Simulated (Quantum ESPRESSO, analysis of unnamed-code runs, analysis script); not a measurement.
# V_N in AlN (P6_3mc): levels at two cutoffs (Quantum ESPRESSO)

Aim: the levels and formation energies of V_N in AlN (P6_3mc), first at a low plane-wave cutoff, which gives cheap structures, then at a higher one. The model is a cell of 72 host atoms with 1 N taken out.

Method: two cutoffs on one cell, in Quantum ESPRESSO 7.5.

## 1. The structure

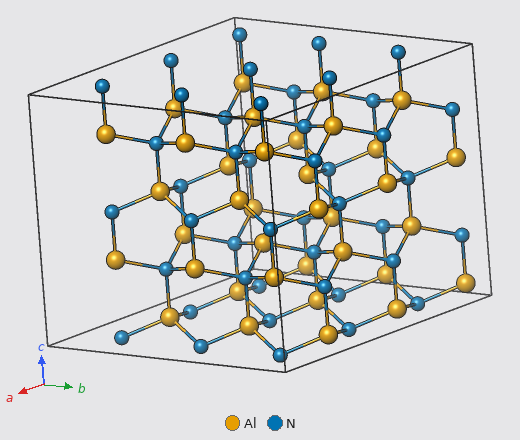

Start, viewed from a free direction; aluminium orange, nitrogen blue. Some periodic images of atoms are drawn too.

The cell holds 71 atoms: 36 Al and 35 N. Its edges and angles: a = 9.378 Å, b = 9.378 Å, c = 10.013 Å, α = 90.0°, β = 90.0°, γ = 120.0°. It derives from AlN (space group P6_3mc). Nearest the centre at fractional (0.556, 0.444, 0.440): Al57 at 1.90 Å, Al26 at 1.90 Å, Al34 at 1.90 Å, Al33 at 1.91 Å, N59 at 3.09 Å, N63 at 3.09 Å, N28 at 3.09 Å, N32 at 3.09 Å.

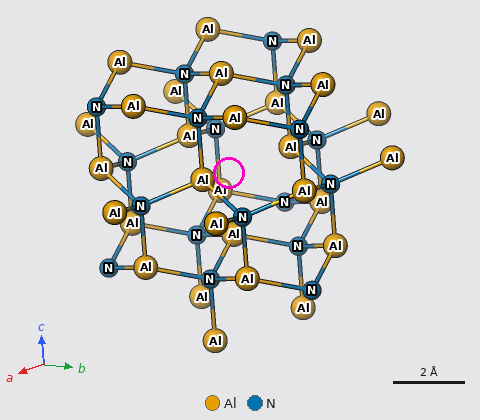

The atoms within 5 Å of the centre. A ring marks the centre wherever it is empty.

Structure file:

```
CELL_PARAMETERS angstrom
9.37767 0.00000 0.00000
-4.68884 8.12130 0.00000
0.00000 0.00000 10.01275
ATOMIC_POSITIONS crystal
Al 0.22222 0.11111 0.24956
Al 0.11111 0.22222 0.49956
N 0.22222 0.11111 0.44044
N 0.11111 0.22222 0.19044
Al 0.22222 0.11111 0.74956
Al 0.11111 0.22222 0.99956
N 0.22222 0.11111 0.94044
N 0.11111 0.22222 0.69044
Al 0.22222 0.44444 0.24956
Al 0.11111 0.55556 0.49956
N 0.22222 0.44444 0.44044
N 0.11111 0.55556 0.19044
Al 0.22222 0.44444 0.74956
Al 0.11111 0.55556 0.99956
N 0.22222 0.44444 0.94044
N 0.11111 0.55556 0.69044
Al 0.22222 0.77778 0.24956
Al 0.11111 0.88889 0.49956
N 0.22222 0.77778 0.44044
N 0.11111 0.88889 0.19044
Al 0.22222 0.77778 0.74956
Al 0.11111 0.88889 0.99956
N 0.22222 0.77778 0.94044
N 0.11111 0.88889 0.69044
Al 0.55556 0.11111 0.24956
Al 0.44444 0.22222 0.49956
N 0.55556 0.11111 0.44044
N 0.44444 0.22222 0.19044
Al 0.55556 0.11111 0.74956
Al 0.44444 0.22222 0.99956
N 0.55556 0.11111 0.94044
N 0.44444 0.22222 0.69044
Al 0.55556 0.44444 0.24956
Al 0.44444 0.55556 0.49956
N 0.44444 0.55556 0.19044
Al 0.55556 0.44444 0.74956
Al 0.44444 0.55556 0.99956
N 0.55556 0.44444 0.94044
N 0.44444 0.55556 0.69044
Al 0.55556 0.77778 0.24956
Al 0.44444 0.88889 0.49956
N 0.55556 0.77778 0.44044
N 0.44444 0.88889 0.19044
Al 0.55556 0.77778 0.74956
Al 0.44444 0.88889 0.99956
N 0.55556 0.77778 0.94044
N 0.44444 0.88889 0.69044
Al 0.88889 0.11111 0.24956
Al 0.77778 0.22222 0.49956
N 0.88889 0.11111 0.44044
N 0.77778 0.22222 0.19044
Al 0.88889 0.11111 0.74956
Al 0.77778 0.22222 0.99956
N 0.88889 0.11111 0.94044
N 0.77778 0.22222 0.69044
Al 0.88889 0.44444 0.24956
Al 0.77778 0.55556 0.49956
N 0.88889 0.44444 0.44044
N 0.77778 0.55556 0.19044
Al 0.88889 0.44444 0.74956
Al 0.77778 0.55556 0.99956
N 0.88889 0.44444 0.94044
N 0.77778 0.55556 0.69044
Al 0.88889 0.77778 0.24956
Al 0.77778 0.88889 0.49956
N 0.88889 0.77778 0.44044
N 0.77778 0.88889 0.19044
Al 0.88889 0.77778 0.74956
Al 0.77778 0.88889 0.99956
N 0.88889 0.77778 0.94044
N 0.77778 0.88889 0.69044
```

Screening for the image-charge correction: ε∞ = (4.51, 4.51, 4.73) along x, y and z, ε0 = (8.19, 8.19, 9.69) along x, y and z, from a response run on this crystal (DFPT, PBEsol, ph.x of Quantum ESPRESSO) at that run's own cell.

The relaxed host is scaled by +0.4 % along all axes; the dielectric constants are those of the unstrained host.

The cell's shortest repeat is 9.4 Å.

## 2. The charge states at 27 Ry

Each charge needs its own total energy at its own relaxed structure. The first state starts from small random displacements of the atoms near the defect, and the others from the structure of a charge already relaxed. A uniform background keeps charged cells neutral.

Method: Quantum ESPRESSO plane-wave DFT, PBEsol, GBRV 1.5 PBEsol potentials. One state in full; the table below says how the others differ.

The input, pw.in:

```
&CONTROL
  calculation = 'relax'
  prefix = 'pwscf'
  outdir = './tmp'
  pseudo_dir = './pseudo'
  tprnfor = .true.
  disk_io = 'low'
  nstep = 70
  forc_conv_thr = 0.0019
  etot_conv_thr = 0.0001
/
&SYSTEM
  ibrav = 0
  nat = 71
  ntyp = 2
  ecutwfc = 27
  ecutrho = 216
  nbnd = 145
  occupations = 'fixed'
  tot_charge = 1
  nosym = .true.
/
&ELECTRONS
  conv_thr = 7d-08
  electron_maxstep = 100
  mixing_beta = 0.5
/
&IONS
  ion_dynamics = 'bfgs'
/
ATOMIC_SPECIES
Al    26.9815 al_pbesol_v1.uspp.F.UPF
N     14.0070 n_pbesol_v1.2.uspp.F.UPF
CELL_PARAMETERS angstrom
   9.3776743749   -0.0000000009    0.0000000000
  -4.6888373382    8.1213043197    0.0000000000
   0.0000000000    0.0000000000   10.0127547780
ATOMIC_POSITIONS crystal
Al     0.2222222233    0.1111111100    0.2495607640
Al     0.1111111100    0.2222222233    0.4995607640
[... 23 atom lines left out ...]
Al     0.4387027078    0.2190412557    0.5013393689
N      0.5543451128    0.1156722511    0.4396911293
N      0.4422185445    0.2256492458    0.1885426105
[... 3 atom lines left out ...]
N      0.4474528010    0.2230534024    0.6861281888
Al     0.5549813349    0.4401016174    0.2527687276
Al     0.4430936444    0.5507283862    0.5024960686
N      0.4418012993    0.5587053909    0.1921133429
[... 3 atom lines left out ...]
N      0.4435916165    0.5503553483    0.6925529918
[... 2 atom lines left out ...]
N      0.5528334211    0.7726997427    0.4376209659
[... 14 atom lines left out ...]
Al     0.7761003436    0.5495881482    0.4994483549
[... 1 atom line left out ...]
N      0.7815487094    0.5597912798    0.1937158447
[... 3 atom lines left out ...]
N      0.7734065286    0.5570775143    0.6909942720
[... 7 atom lines left out ...]
N      0.7777777767    0.8888888900    0.6904392361
K_POINTS crystal
1
0.25 0.25 0.25 1.0
```

The input, pp_potential.in:

```
&INPUTPP
  prefix = 'pwscf'
  outdir = './tmp'
  filplot = 'potential.dat'
  plot_num = 11
/
&PLOT
  nfile = 1
  filepp(1) = 'potential.dat'
  iflag = 3
  output_format = 6
  fileout = 'potential.cube'
/
```

Launch:

```sh
$ OMP_NUM_THREADS=1 mpirun -n 4 pw.x -in pw.in > pw.out
$ OMP_NUM_THREADS=1 mpirun -n 4 pp.x -in pp_potential.in > pp_potential.out
```

What it wrote:

```text
[shortened: banners, details of potentials and solvers, and blank lines are left out]
     bravais-lattice index     =            0
     lattice parameter (alat)  =      17.7212  a.u.
     unit-cell volume          =    5146.0158 (a.u.)^3
     number of atoms/cell      =           71
     number of atomic types    =            2
     number of electrons       =       282.00
     number of Kohn-Sham states=          145
     kinetic-energy cutoff     =      27.0000  Ry
     charge density cutoff     =     216.0000  Ry
     scf convergence threshold =      7.0E-08
     mixing beta               =       0.5000
     number of iterations used =            8  plain     mixing
     energy convergence thresh.=      1.0E-04
     force convergence thresh. =      1.9E-03
     Exchange-correlation= SLA  PW   PSX  PSC
                           (   1   4  10   8   0   0   0)
     nstep                     =           70
     crystal axes: (cart. coord. in units of alat)
               a(1) = (   1.000000  -0.000000   0.000000 )
[...]
total energy              =    -950.61909178 Ry
     estimated scf accuracy    <          7.8E-10 Ry
     iteration #  7     ecut=    27.00 Ry     beta= 0.50
[...]
k = 0.2500 0.4330 0.2341 ( 12202 PWs)   bands (ev):
    -8.0196  -7.7133  -7.6996  -7.5699  -7.2938  -7.2868  -6.9111  -6.8859
[...]
highest occupied, lowest unoccupied level (ev):     7.1804   10.5224
!    total energy              =    -950.61909178 Ry
     estimated scf accuracy    <          9.1E-11 Ry
[...]
convergence has been achieved in   7 iterations
     Forces acting on atoms (cartesian axes, Ry/au):
     atom    1 type  1   force =     0.00077155    0.00025916   -0.00002808
[...]
Total force =     0.004923     Total SCF correction =     0.000016
[...]
bfgs converged in   9 scf cycles and   8 bfgs steps
[...]
End of BFGS Geometry Optimization
     Final energy             =    -950.6190917805 Ry
[...]
ATOMIC_POSITIONS (crystal)
Al               0.2203998808        0.1103101821        0.2493904884
[...]
JOB DONE.
```

Run time: 3.6 min. Hardware: 4 MPI ranks of Arm Neoverse V1, shared host; peak memory 0.93 GiB.

The runs, on 4 MPI ranks of Arm Neoverse V1, shared host:

```
charge  moment held (μB)                k-points  occupations    outcome  force calls  largest force component (eV/Å)     time
    +1           no spin  one point at (¼, ¼, ¼)        fixed  converged            9                           0.035  3.6 min
    +3           no spin  one point at (¼, ¼, ¼)        fixed  converged           16                           0.042    7 min
    +2                 1  one point at (¼, ¼, ¼)        fixed  converged           14                           0.046   12 min
```

## 3. The charge states at 40 Ry

Each charge needs its own total energy at its own relaxed structure. These runs start from structures relaxed at a lower cutoff in the same cell. A uniform background keeps charged cells neutral.

Method: Quantum ESPRESSO plane-wave DFT, PBEsol, GBRV 1.5 PBEsol potentials. One state in full; the table below says how the others differ.

The input, pw.in:

```
&CONTROL
  calculation = 'relax'
  prefix = 'pwscf'
  outdir = './tmp'
  pseudo_dir = './pseudo'
  tprnfor = .true.
  disk_io = 'low'
  nstep = 70
  forc_conv_thr = 0.00097
  etot_conv_thr = 0.0001
/
&SYSTEM
  ibrav = 0
  nat = 71
  ntyp = 2
  ecutwfc = 40
  ecutrho = 324
  nbnd = 145
  occupations = 'fixed'
  tot_charge = 1
  nosym = .true.
/
&ELECTRONS
  conv_thr = 7d-08
  electron_maxstep = 100
  mixing_beta = 0.5
/
&IONS
  ion_dynamics = 'bfgs'
/
ATOMIC_SPECIES
Al    26.9815 al_pbesol_v1.uspp.F.UPF
N     14.0070 n_pbesol_v1.2.uspp.F.UPF
CELL_PARAMETERS angstrom
   9.3776743749   -0.0000000009    0.0000000000
  -4.6888373382    8.1213043197    0.0000000000
   0.0000000000    0.0000000000   10.0127547780
ATOMIC_POSITIONS crystal
Al     0.2203998808    0.1103101821    0.2493904884
Al     0.1095426938    0.2207537743    0.5004225774
[... 23 atom lines left out ...]
Al     0.4405774853    0.2152549351    0.5007148836
[... 1 atom line left out ...]
N      0.4442315225    0.2220284203    0.1925655165
[... 3 atom lines left out ...]
N      0.4447390266    0.2227728155    0.6892026633
Al     0.5552169526    0.4444409605    0.2425446263
Al     0.4411910630    0.5577291297    0.5010362495
N      0.4442767716    0.5553380464    0.1921083100
Al     0.5552476342    0.4439736803    0.7509078393
[... 2 atom lines left out ...]
N      0.4447359944    0.5543177856    0.6896716011
[... 2 atom lines left out ...]
N      0.5558656048    0.7769048526    0.4399408669
[... 14 atom lines left out ...]
Al     0.7837350506    0.5584039877    0.5008030930
[... 1 atom line left out ...]
N      0.7776944142    0.5553963959    0.1926962171
[... 3 atom lines left out ...]
N      0.7764440585    0.5544748188    0.6893813946
[... 7 atom lines left out ...]
N      0.7776603033    0.8882276705    0.6905592280
K_POINTS crystal
1
0.25 0.25 0.25 1.0
```

pp_potential.in is that of step 2.

What it wrote:

```text
[shortened: banners, details of potentials and solvers, and blank lines are left out]
[banner, memory and clock lines left out]
     bravais-lattice index     =            0
     lattice parameter (alat)  =      17.7212  a.u.
     unit-cell volume          =    5146.0158 (a.u.)^3
     number of atoms/cell      =           71
     number of atomic types    =            2
     number of electrons       =       282.00
     number of Kohn-Sham states=          145
     kinetic-energy cutoff     =      40.0000  Ry
     charge density cutoff     =     324.0000  Ry
     scf convergence threshold =      7.0E-08
     mixing beta               =       0.5000
     number of iterations used =            8  plain     mixing
     energy convergence thresh.=      1.0E-04
     force convergence thresh. =      9.7E-04
     Exchange-correlation= SLA  PW   PSX  PSC
                           (   1   4  10   8   0   0   0)
     nstep                     =           70
     crystal axes: (cart. coord. in units of alat)
[...]
energy             new  =    -951.2613630081 Ry
     new trust radius        =       0.0012381588 bohr
[...]
ATOMIC_POSITIONS (crystal)
Al               0.2204498217        0.1103250728        0.2493863730
[...]
Self-consistent Calculation
[...]
k = 0.2500 0.4330 0.2341 ( 21969 PWs)   bands (ev):
    -7.9920  -7.6844  -7.6711  -7.5411  -7.2640  -7.2562  -6.8792  -6.8538
[...]
highest occupied, lowest unoccupied level (ev):     7.1685   10.5186
!    total energy              =    -951.26140186 Ry
[...]
convergence has been achieved in   6 iterations
     Forces acting on atoms (cartesian axes, Ry/au):
     atom    1 type  1   force =     0.00039993    0.00003942    0.00019133
[...]
Total force =     0.002885     Total SCF correction =     0.000012
[...]
bfgs converged in   3 scf cycles and   2 bfgs steps
[...]
End of BFGS Geometry Optimization
     Final energy             =    -951.2614018594 Ry
[...]
ATOMIC_POSITIONS (crystal)
Al               0.2204990638        0.1103358574        0.2493910611
```

It took 2.3 min on 4 MPI ranks; peak memory 1.4 GiB.

The runs, on 4 MPI ranks of Arm Neoverse V1, shared host:

```
charge  moment held (μB)                k-points  occupations    outcome  force calls  largest force component (eV/Å)     time
    +1           no spin  one point at (¼, ¼, ¼)        fixed  converged            3                           0.024  2.3 min
    +3           no spin  one point at (¼, ¼, ¼)        fixed  converged            3                           0.021  2.1 min
    +2                 1  one point at (¼, ¼, ¼)        fixed  converged            4                           0.018  5.6 min
```

## 4. Corrections

A charged cell interacts with its periodic copies and the background. The energy of a point charge, screened by the host's static dielectric constant, removes the leading part. The potential at far atoms (Gaussian weight of 0.7 Å), less the host's and less the model's, gives a shift, which enters times the charge. Each cutoff has its own host run, band edges and elemental references.

The cutoff of 27 Ry, by state, in eV:

```
charge  moment (μB)  energy over the host, electrons at the valence top  point-charge term  shift at far sites  its spread  correction
    +1            0                                             275.895              0.260              -0.133       0.023       0.127
    +3            0                                             274.257              2.340              -0.300       0.125       1.439
    +2            1                                             275.202              1.040              -0.209       0.064       0.621
```

The cutoff of 40 Ry, by state, in eV:

```
charge  moment (μB)  energy over the host, electrons at the valence top  point-charge term  shift at far sites  its spread  correction
    +1            0                                             276.137              0.260              -0.132       0.023       0.128
    +3            0                                             274.479              2.340              -0.301       0.126       1.437
    +2            1                                             275.434              1.040              -0.210       0.064       0.619
```

## 5. Side by side

Gap and levels in eV, each from its own valence top; in brackets without the correction:

```
cutoff    gap        (+3/+2)        (+2/+1)
 27 Ry  3.944  0.128 (0.946)  0.198 (0.693)
 40 Ry  3.985  0.136 (0.955)  0.211 (0.703)
```

Formation energies in eV, Fermi level at the valence top, the exchanged atoms taken from or given to their elements:

```
charge  27 Ry  40 Ry  difference
    +3  2.661  2.615      -0.046
    +2  2.789  2.751      -0.038
    +1  2.987  2.963      -0.024
```

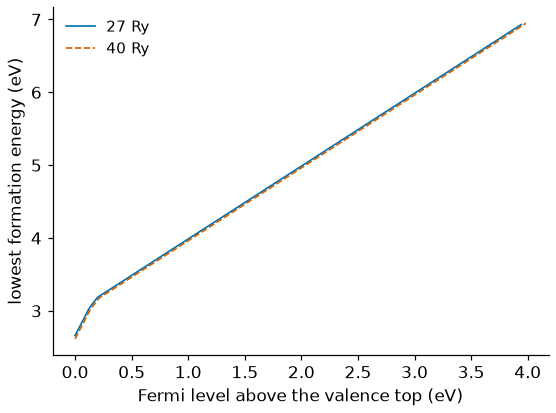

Lowest formation energy against the Fermi level, by cutoff.

## 6. Summary of results

| Quantity | Value |
| --- | --- |
| difference in the gap | 0.041 eV |
| largest difference in a level | 0.013 eV |
| largest difference in a formation energy | 0.046 eV |

What this shows: The corrected levels differ by at most 0.013 eV, at (+2/+1), the gaps by 0.041 eV and the formation energies by 0.046 eV. The cutoff of 27 Ry gives (+3/+2) at 0.13 and (+2/+1) at 0.20 eV from the valence top, in doubt (see the remarks), in a gap of 3.94 eV (charges +1 to +3 were run). The cutoff of 40 Ry gives (+3/+2) at 0.14 and (+2/+1) at 0.21 eV from the valence top, in doubt (see the remarks), in a gap of 3.99 eV (charges +1 to +3 were run). From the first structures the second relaxations gained under 0.001 eV. The remarks that follow take the numbers of the cutoff of 40 Ry. (+3/+2) lies within 0.15 eV of a band edge, inside the error of the method. The cell is strained by 0.35 % along each axis, and the dielectric constants are those of the unstrained crystal. At this k-point the host supercell misses the unit cell's energy on a dense mesh by 0.016 eV an atom, so the levels may move on a mesh. The largest move off an ideal site is 0.1 Å at charge +1 and 0.6 Å at +3; each charge was relaxed from one start, so a lower structure may have been missed. At charge +1, the lowest that was run, an empty one-electron level stands about 3.7 eV above the valence top, so further levels may lie in the gap at charges that weren't run. The potential shift scatters over the far sites; times the charge that is up to 0.38 eV, a measure of how far the corrections hold. Under Al-rich conditions the lowest formation energy of the charges run is negative for Fermi levels from 0.00 to 0.12 eV. The elemental reference is the N2 molecule, taken at 0 K, with no correction of the binding and no zero-point energy. Core time for the states listed: 89 min with the cutoff of 27 Ry, the first from displaced ideal sites and the others chained to it, 40 min with the cutoff of 40 Ry from relaxed ones, on shared hosts. Two cutoffs alone don't show that the higher one is converged. Keep in mind: one k-point off the zone centre stands for the whole zone; PBEsol makes the gap too small and tends to spread out bound carriers.

[Logs are printed without paths, hosts, clocks, repeated set-up lines and the standing remarks that a program may print on its own settings, such as how far it seeks lower states.]

[Hosts, paths, dates, database ids (printed as entryN), source tags and the programs' standing remarks are cut or masked in the printed files.]

[Where a table of states has a column of steps, it counts the stored structures, which are thinned; the runs took as many ionic steps or more.]

[For some hosts the program warned that the k-mesh of the response run may be too coarse for force constants and the static dielectric constant; such warnings are not shown here.]
